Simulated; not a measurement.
## Charge state +1 of H_i (antibonding, by C) in SiC (P6_3mc)

How does the lattice of SiC (P6_3mc) respond to H_i (antibonding, by C) at charge +1, and which states lie at the filling edge? The model is a cell of 108 host atoms with 1 H put in.

Method: plane-wave PAW DFT, r2SCAN and HSE06; relaxation and single points of a defect supercell at fixed charge in a uniform background.

## (1) Set-up

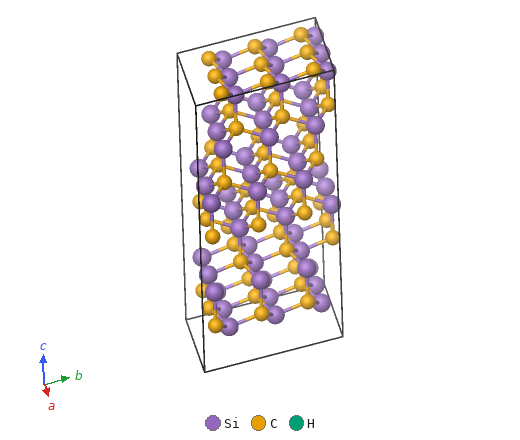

The starting structure, seen slightly off an axis (silicon purple, carbon orange, hydrogen teal). H lies hidden behind other atoms in this view.

The cell holds 109 atoms: 54 Si, 54 C and 1 H. Cell: a = 9.236 Å, b = 9.236 Å, c = 15.108 Å, α = 90.0°, β = 90.0°, γ = 120.0°. It derives from SiC (space group P6_3mc). Nearest the centre at fractional (0.491, 0.509, 0.566): H109 at 0.00 Å, C59 at 1.10 Å, Si51 at 1.84 Å, Si101 at 1.84 Å, Si53 at 1.84 Å, C57 at 2.27 Å, C23 at 2.27 Å, C71 at 2.27 Å. The cell carries charge +1.

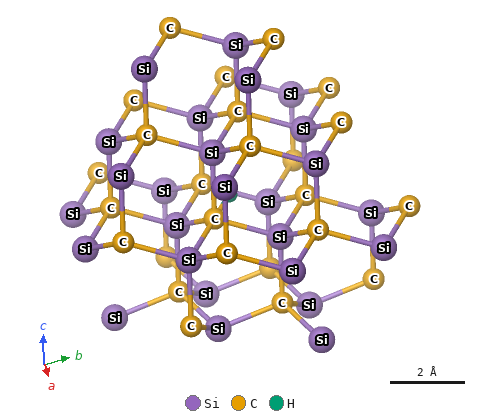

The atoms within 5 Å of the centre.

The host's dielectric constants go in as inputs: (7.09, 7.09, 7.35) for the electrons alone, (10.43, 10.43, 10.95) with the ions, computed on the host (DFPT, PBEsol, on the r2SCAN cell), and a cell off the functional's own equilibrium shifts the ionic part.

The cell's shortest repeat is 9.2 Å.

## (2) Relaxing the atoms, r2SCAN

Each atom starts 0.05 Å or so off its site in a random direction: a symmetric start keeps its symmetry, and would miss off-centre moves and Jahn–Teller distortions. Forces are taken at one point at (¼, ¼, ¼). The cell holds 1 electron fewer than the neutral one, with a uniform background that keeps it neutral on the whole.

qp1.relax/input.yaml reads:

```yaml
crystal:
  lattice:
    - [3.07866498, 0.0, 0.0]
    - [-1.53933249, 2.66620208, 0.0]
    - [0.0, 0.0, 15.1078644]
  atoms:
    - { symbol: Si, position: [0.333333, 0.666667, 0.832985] }
    - { symbol: Si, position: [0.666667, 0.333333, 0.332985] }
    - { symbol: Si, position: [0.666667, 0.333333, 0.666501] }
    - { symbol: Si, position: [0.333333, 0.666667, 0.166501] }
    - { symbol: Si, position: [0.0, 0.0, 0.499722] }
    - { symbol: Si, position: [0.0, 0.0, 0.999722] }
    - { symbol: C, position: [0.0, 0.0, 0.874367] }
    - { symbol: C, position: [0.0, 0.0, 0.374367] }
    - { symbol: C, position: [0.333333, 0.666667, 0.707997] }
    - { symbol: C, position: [0.666667, 0.333333, 0.207997] }
    - { symbol: C, position: [0.666667, 0.333333, 0.541528] }
    - { symbol: C, position: [0.333333, 0.666667, 0.041528] }
  supercell: [3, 3, 1]
  defects:
    - { interstitial: { symbol: H, position: [0.490717, 0.509283, 0.565909] } }
total_charge: 1
basis:
  ecutwfc: 500
  xc_grid: 2
hamiltonian:
  xc: r2scan
  pseudopotentials: { kind: paw, paw: { folder: soft_1 } }
kpoints:
  mp_grid: { grid: [1, 1, 1], shift: [0.25, 0.25, 0.25] }
scf:
  occupations: { method: fixed }
  max_iter: 80
output:
  forces: true
  charged_corrections:
    epsilon: [7.09, 7.09, 7.35]
    static_epsilon: [10.43, 10.43, 10.95]
    defect_position: [0.490717, 0.509283, 0.565916]
relax:
  f_tol: 0.02
  max_steps: 60
  random_displacement: { amplitude: 0.05, seed: 3826 }
checkpoint:
  write: "../qp1.relax.run"
  compress: false
  write_wavefunctions: true
  write_every: 100000
```

Run with:

```console
$ dft run input.yaml --threads 8 --pin off --max-ram 18841MiB --backend cpu --events-out ev --progress --plain --runs-dir out
```

Numbers of over 12 decimals in the logs are rounded to 6 here.

The program printed:

```text
[... repeated set-up lines and file paths are left out, and long positions are rounded to six places ...]
Engine: dft, aarch64-unknown-linux-gnu
Pseudopotentials: kind: paw
Pseudopotential: Si, paw, valence charge 4, recommended cutoff 500 eV (meta_gga), soft_1/Si.paw
Pseudopotential: C, paw, valence charge 4, recommended cutoff 500 eV (meta_gga), soft_1/C.paw
Pseudopotential: H, paw, valence charge 1, recommended cutoff 500 eV (meta_gga), soft_1/H.paw
Functional definition: r2SCAN
  parameter k0 = 0.174
  parameter k1 = 0.065
  parameter a1 = 4.9479
  exchange = r2scan_x(k0 = k0, k1 = k1, a1 = a1)
  correlation = r2scan_c
Crystal: 109 atoms, lattice volume = 1116.095 Å³
Basis set: ecut = 500 eV, 28399 PW (Γ), exchange–correlation on 144×144×240 points (8 copies of the dense FFT grid, shifted against one another)
Bands: 325, of which v1, the nominal top of the filled ones, is band 216 counted from 1 (215 counted from 0)
Symmetry: 1 space group operations
k-points: 1
Non-local potential: Si, projectors of the file, l = 0: 2, l = 1: 2, l = 2: 1
Non-local potential: C, projectors of the file, l = 0: 2, l = 1: 2, l = 2: 1
Non-local potential: H, projectors of the file, l = 0: 2, l = 1: 1
PAW form: soft (Blöchl's): semilocal exchange-correlation on the pseudo side does not see the compensation charge
PAW frozen core: Si, regenerated for the run's functional (the file was generated under x = pbe(κ = 0.804, μ = 0.219515), c = pbe(β = 0.066725))
PAW frozen core: C, regenerated for the run's functional (the file was generated under x = pbe(κ = 0.804, μ = 0.219515), c = pbe(β = 0.066725))
PAW one-centre angular grid: Si, 302 points (default); XC on 160 Gauss nodes
PAW one-centre angular grid: C, 302 points (default); XC on 219 of its mesh's 2255 points in the sphere
PAW one-centre angular grid: H, 302 points (default); XC on 160 Gauss nodes
Initial density: superposition of atomic densities (chi_scale 0.1, normalization cell, long waves kept (reshape's long-wave potential 0.02 eV rms))
Initial wavefunctions: pseudopotential atomic-orbital guess
Functional: x = r2scan, c = r2scan; τ floored in thin density (d = 2e-4 eV/Å³)
SCF iter   1: F=—  HF=-48217.090624 eV  |F-HF|=—  |Δ(HF+E_count)|=         —  Δρ=1.34e-1  dr2=2.48e2  dr2_τ=2.78e1  ethr=3.10e-3  ⟨swp⟩=5.0  Hψ=1115  notcnv=0  defer=105
preconditioner: auto → Resta (q_TF=auto, 2.329 Å⁻¹)  ε∞=3.8  [insulator: Δε(μ)=4.298 eV  Ē_g=13.703 eV  n_scr=244 (ndim 8)  ℏωp=23.1 eV  f_vac=0.000  ε∞_Penn≈3.8]
SCF iter   2: F=—  HF=-48154.746994 eV  |F-HF|=—  |Δ(HF+E_count)|=    6.23e1  Δρ=4.91e-2  dr2=2.53e1  dr2_τ=2.84e0  ethr=3.10e-3  ⟨swp⟩=3.0  Hψ=676  notcnv=0  defer=105
SCF iter   3: F=—  HF=-48156.307411 eV  |F-HF|=—  |Δ(HF+E_count)|=    1.56e0  Δρ=1.89e-2  dr2=2.62e0  dr2_τ=8.58e-2  ethr=3.10e-3  ⟨swp⟩=2.0  Hψ=501  notcnv=0  defer=105
SCF iter   4: F=—  HF=-48156.814458 eV  |F-HF|=—  |Δ(HF+E_count)|=   5.07e-1  Δρ=1.68e-3  dr2=2.34e-2  dr2_τ=2.86e-3  ethr=6.06e-4  ⟨swp⟩=3.0  Hψ=440  notcnv=0  defer=107
SCF iter   5: F=—  HF=-48156.818384 eV  |F-HF|=—  |Δ(HF+E_count)|=   3.93e-3  Δρ=4.44e-4  dr2=2.35e-3  dr2_τ=2.04e-4  ethr=5.41e-6  ⟨swp⟩=3.0  Hψ=442  notcnv=0  defer=107
SCF iter   6: F=—  HF=-48156.818356 eV  |F-HF|=—  |Δ(HF+E_count)|=   2.74e-5  Δρ=1.15e-4  dr2=1.69e-4  dr2_τ=1.59e-5  ethr=5.44e-7  ⟨swp⟩=2.0  Hψ=541  notcnv=0  defer=107
SCF iter   7: F=-48156.818378 eV  HF=-48156.818379 eV  |F-HF|=9.50e-7  |Δ(HF+E_count)|=   2.26e-5  Δρ=2.95e-5  dr2=9.34e-6  dr2_τ=8.74e-7  ethr=2.31e-9  ⟨swp⟩=3.0  Hψ=1145  notcnv=0
SCF 1 converged in 7 iterations: F = -48156.818378 eV  dr2 = 9.34e-6
  greatest PAW one-centre occupation: 0.670 electrons in one spin orbital (limit 2), on the C atom at site 58 (counted from 0), in its partial waves of l = 0
relax step   1: F+E_penalty+E_count = -48156.81837796 eV  Δ(F+E_penalty+E_count) = +0.000e0 eV  max|allowed force component| = 3.268e0 eV/Å  Δτ_max = 0.0000 Å  (7 SCF iters, dr2 threshold 1.00e-5 eV, accepted)
[... the SCF cycles and remarks between the steps are left out from here to the last step ...]
relax step   2: F+E_penalty+E_count = -48159.83145561 eV  Δ(F+E_penalty+E_count) = -3.013e0 eV  max|allowed force component| = 1.163e0 eV/Å  Δτ_max = 0.0760 Å  (6 SCF iters, dr2 threshold 1.00e-4 eV, accepted)
relax step   3: F+E_penalty+E_count = -48160.51462135 eV  Δ(F+E_penalty+E_count) = -6.832e-1 eV  max|allowed force component| = 3.117e0 eV/Å  Δτ_max = 0.1386 Å  (5 SCF iters, dr2 threshold 8.46e-5 eV, accepted)
relax step   4: F+E_penalty+E_count = -48160.69915205 eV  Δ(F+E_penalty+E_count) = -1.845e-1 eV  max|allowed force component| = 3.333e-1 eV/Å  Δτ_max = 0.1055 Å  (5 SCF iters, dr2 threshold 1.00e-4 eV, accepted)
relax step   5: F+E_penalty+E_count = -48160.70417594 eV  Δ(F+E_penalty+E_count) = -5.024e-3 eV  max|allowed force component| = 4.871e-2 eV/Å  Δτ_max = 0.0131 Å  (4 SCF iters, dr2 threshold 6.94e-6 eV, accepted)
SCF iter   1: F=—  HF=-48160.705963 eV  |F-HF|=—  |Δ(HF+E_count)|=         —  Δρ=2.96e-4  dr2=1.49e-3  dr2_τ=1.12e-3  ethr=1.42e-6  ⟨swp⟩=5.0  Hψ=619  notcnv=0  defer=107
SCF iter   2: F=—  HF=-48160.705696 eV  |F-HF|=—  |Δ(HF+E_count)|=   2.67e-4  Δρ=1.60e-4  dr2=3.24e-4  dr2_τ=1.35e-6  ethr=3.44e-7  ⟨swp⟩=2.0  Hψ=495  notcnv=0  defer=107
SCF iter   3: F=—  HF=-48160.705584 eV  |F-HF|=—  |Δ(HF+E_count)|=   1.12e-4  Δρ=2.35e-5  dr2=4.08e-6  dr2_τ=4.01e-7  ethr=7.49e-8  ⟨swp⟩=2.0  Hψ=398  notcnv=0  defer=106
SCF iter   4: F=—  HF=-48160.705151 eV  |F-HF|=—  |Δ(HF+E_count)|=   4.33e-4  Δρ=7.45e-6  dr2=3.79e-7  dr2_τ=1.68e-8  ethr=9.44e-10  ⟨swp⟩=2.0  Hψ=437  notcnv=0  defer=104
SCF iter   5: F=-48160.705151 eV  HF=-48160.705151 eV  |F-HF|=7.26e-9  |Δ(HF+E_count)|=   2.42e-7  Δρ=1.38e-6  dr2=2.12e-8  dr2_τ=3.70e-9  ethr=2.31e-11  ⟨swp⟩=4.0  Hψ=966  notcnv=0
SCF 6 converged in 5 iterations: F = -48160.705151 eV  dr2 = 2.12e-8
relax step   6: F+E_penalty+E_count = -48160.70515147 eV  Δ(F+E_penalty+E_count) = -9.755e-4 eV  max|allowed force component| = 1.527e-2 eV/Å  Δτ_max = 0.0032 Å  (5 SCF iters, accepted)
NSCF: frozen V_eff on 1 k-points
the band table was solved once a step of the walk had ended and its energy, with any forces and stress, was formed, with the checks that follow a solve (1751 applications of the Hamiltonian). They found nothing against the state; [...]
iter 1 solved again at ethr=4.93e-12 eV; its pass at ethr=3.10e-3 eV (dr2=2.13e-8 eV) is discarded
SCF iter   1: F=—  HF=-48160.705151 eV  |F-HF|=—  |Δ(HF+E_count)|=         —  Δρ=1.38e-6  dr2=2.12e-8  dr2_τ=3.70e-9  ethr=4.93e-12  ⟨swp⟩=1.0  Hψ=903  notcnv=0
SCF iter   2: F=-48160.705151 eV  HF=-48160.705151 eV  |F-HF|=1.72e-9  |Δ(HF+E_count)|=   1.36e-9  Δρ=5.58e-7  dr2=2.83e-9  dr2_τ=2.49e-10  ethr=4.92e-12  ⟨swp⟩=3.0  Hψ=760  notcnv=0
SCF 7 converged in 2 iterations: F = -48160.705151 eV  dr2 = 2.83e-9
NSCF: frozen V_eff on 1 k-points
the band table was solved once a step of the walk had ended and its energy, with any forces and stress, was formed, with the checks that follow a solve (1057 applications of the Hamiltonian). They found nothing against the state; [...]
SCF converged after 2 iterations
Free energy (F): -48160.705151 eV
Harris-Foulkes:  -48160.705151 eV  (|F-HF|=1.72e-9)
Internal energy: -48160.705151 eV  (E = F + TS)
E sigma→0 (E₀):  -48160.705151 eV
Fermi energy:    9.148798 eV
--- Per-component energies (eV) ---
  E_band       = 1363.323510
  E_kinetic    = 7211.545496
  E_local      = -5136.631440  (includes V_loc(G=0)·N_el)
  E_nonlocal   = 2376.227398
  E_hartree    = 1741.897501
  E_xc         = -5478.326899
  E_vxc        = -6362.798329  (∫ρ·V_xc dr)
  E_paw        = -33474.169427  (= ΣΔE_a)
  E_vpaw       = -504.803689  (= ΣTr[D̂ρ^β])
  E_aug_tail   = 0.000720  (compensation charges beyond the density's cutoff)
  E_vtau       = 295.988462  (kinetic-family band-sum trace: ∫τ·v_τ [+ j·A + Jᵃ·Aᵃ] dr)
  E_ewald      = -15395.783324
  E_core_change = -5.465177  (= ΣΔE_core)
  E_smearing   = -0.000000  (= −TS)
  E_closure    = 0.000000  (closes the sum)
  E_deformation_potential = 18.109043  (in the stress; not in F)
  Σ components = -48160.705151   (vs F -48160.705151, Δ=0.00e0)
--- Forces (eV/Å), atoms counted from 1 ---
  atom   1  Si    -0.00099999     0.00610362     0.00492648
  atom   2  Si     0.00265630     0.00105442    -0.00845500
  [... 12 atoms left out ...]
  atom  15  Si    -0.00297708     0.00502608     0.00374355
  [... 7 atoms left out ...]
  atom  23  C      0.00445976     0.00641515     0.00258681
  [... 27 atoms left out ...]
  atom  51  Si     0.00141631     0.00120530    -0.00014191
  [... 1 atom left out ...]
  atom  53  Si    -0.00341831     0.00275941    -0.00370729
  [... 3 atoms left out ...]
  atom  57  C      0.00392877    -0.00127739    -0.00954515
  [... 1 atom left out ...]
  atom  59  C      0.00772179     0.00420175     0.00588824
  [... 3 atoms left out ...]
  atom  63  Si    -0.00313765     0.00445475     0.00382650
  [... 7 atoms left out ...]
  atom  71  C      0.00035606     0.00422511     0.00051195
  [... 29 atoms left out ...]
  atom 101  Si    -0.00336313    -0.00246624    -0.00314690
  [... 7 atoms left out ...]
  atom 109  H      0.00006818    -0.00196804    -0.00332123
  max |Σ_I F_I| component: 8.35e-2 eV/Å
--- Charged-cell corrections in eV (Makov–Payne, q = +1.000 e, ε = [10.430, 10.430, 10.950]) ---
  F (periodic)     = -48160.705151  (uncorrected; the corrections below are reported, never added to it)
  E_corr1          = +0.166523  (monopole, q²α_M/2ε̄L, of the cell on which ε is isotropic)
  F Makov-Payne    = -48160.538629  (F + E_corr1; no measured alignment; for a localised charge, not one spread in a band: unchecked)
  no potential alignment in this run, which stands beside a crystal: run the host's input off dft write-host-input, and read the two finished runs by dft place-levels (neither reads a slab, a wire or a sheet, whose cell leaves a vacuum)
--- Band table (eV) ---
  k-point 0: bands = ["-6.8040", "-6.2593", "-6.0877", "-5.9300", [... 317 left out ...] "18.1044", "18.1595", "18.1739", "18.2293"]
--- Relaxed structure (6 steps of the walk, 6 accepted, 0 SCFs on fresh bases) ---
  F+E_penalty+E_count = -48160.70515147 eV   max|allowed force component| = 1.527e-2 eV/Å
  atoms:
    - { symbol: Si, position: [0.112000, 0.221260, 0.833772] }
    - { symbol: Si, position: [0.221316, 0.110161, 0.331894] }
    [... 12 atoms left out ...]
    - { symbol: Si, position: [0.221951, 0.442675, 0.667326] }
    [... 7 atoms left out ...]
    - { symbol: C, position: [0.221957, 0.443546, 0.541501] }
    [... 27 atoms left out ...]
    - { symbol: Si, position: [0.558720, 0.441054, 0.673831] }
    [... 1 atom left out ...]
    - { symbol: Si, position: [0.321876, 0.323951, 0.496244] }
    [... 3 atoms left out ...]
    - { symbol: C, position: [0.446048, 0.554083, 0.708434] }
    [... 1 atom left out ...]
    - { symbol: C, position: [0.552368, 0.447236, 0.543041] }
    [... 3 atoms left out ...]
    - { symbol: Si, position: [0.557481, 0.778228, 0.667372] }
    [... 7 atoms left out ...]
    - { symbol: C, position: [0.556795, 0.778337, 0.541494] }
    [... 29 atoms left out ...]
    - { symbol: Si, position: [0.676708, 0.678856, 0.495996] }
    [... 7 atoms left out ...]
    - { symbol: H, position: [0.489598, 0.515155, 0.567044] }
```

The job ended after 1.8 min (8 threads of Arm Neoverse V1, shared host; peak memory 3.1 GiB).

Step by step:

```tsv
step	energy less that of the first step (eV)	largest force component (eV/Å)
1	0.0000	3.2679
2	-3.0131	1.1632
3	-3.6962	3.1174
4	-3.8808	0.3333
5	-3.8858	0.0487
6	-3.8868	0.0153
```

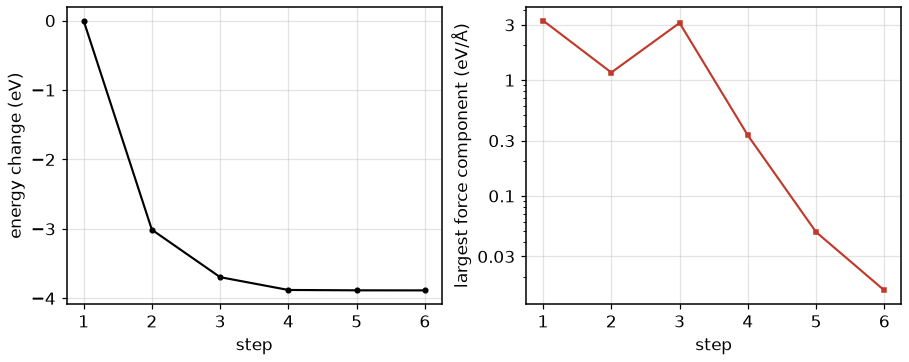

Energy and largest force along the relaxation.

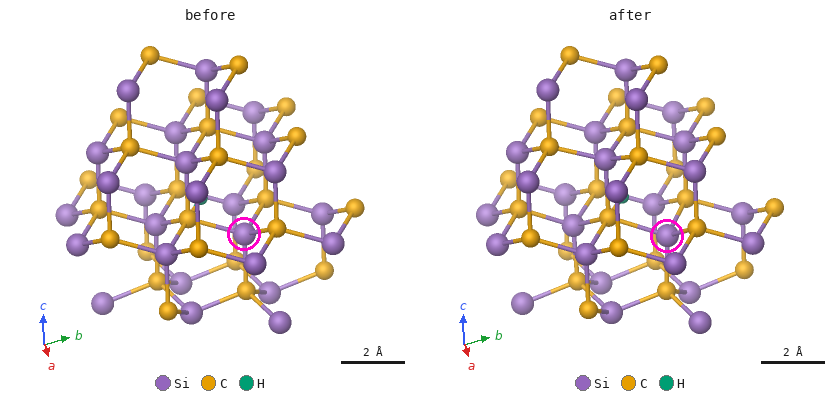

Before and after: the atoms that start within 5 Å of the centre. Si101, which moves most, is ringed if it is among them. H lies hidden behind other atoms in this view.

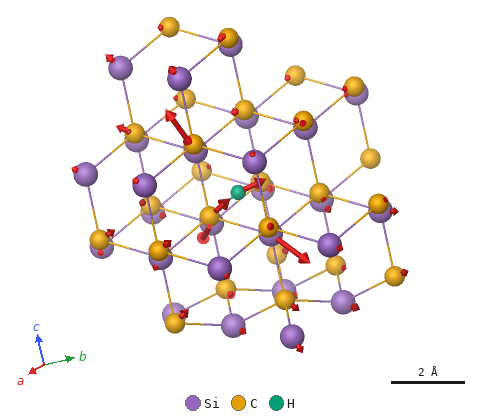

Displacements in the relaxation from the typed sites near the centre, exaggerated, the mean shift taken out; the longest in the cell stands for 0.12 Å.

The atoms that moved most (Å, from the sites as typed, ahead of the random displacement, the mean shift of all atoms taken out):

```tsv
atom	dx	dy	dz	length
Si101	0.032	0.098	-0.061	0.120
Si51	0.040	-0.026	0.106	0.117
Si53	-0.067	-0.074	-0.057	0.115
H109	-0.042	0.048	0.013	0.065
C59	-0.047	0.023	0.018	0.055
C92	-0.024	0.015	0.013	0.031
C45	0.010	-0.023	0.016	0.030
Si37	0.010	-0.012	0.023	0.028
```

The largest force component ends at 0.0153 eV/Å, within the tolerance of 0.02 eV/Å. The energy fell by 3.89 eV, counted from the randomly displaced start.

Neighbours of H109 at the end:

```tsv
atom	distance (Å)
C59	1.107
Si101	1.952
Si51	1.979
Si53	1.982
C71	2.221
C57	2.236
C23	2.250
Si63	2.659
Si65	2.671
Si15	2.683
```

(Part 1 of 2 ends here.)

[Logs are printed without paths, hosts, clocks, repeated set-up lines and the standing remarks that a program may print on its own settings, such as how far it seeks lower states.]

[Hosts, paths, dates, database ids (printed as entryN), source tags and the programs' standing remarks are cut or masked in the printed files.]

[A defect's name tells the site on which it was built; relaxed atoms can leave that site.]

[For some hosts the program warned that the k-mesh of the response run may be too coarse for force constants and the static dielectric constant; such warnings are not shown here.]
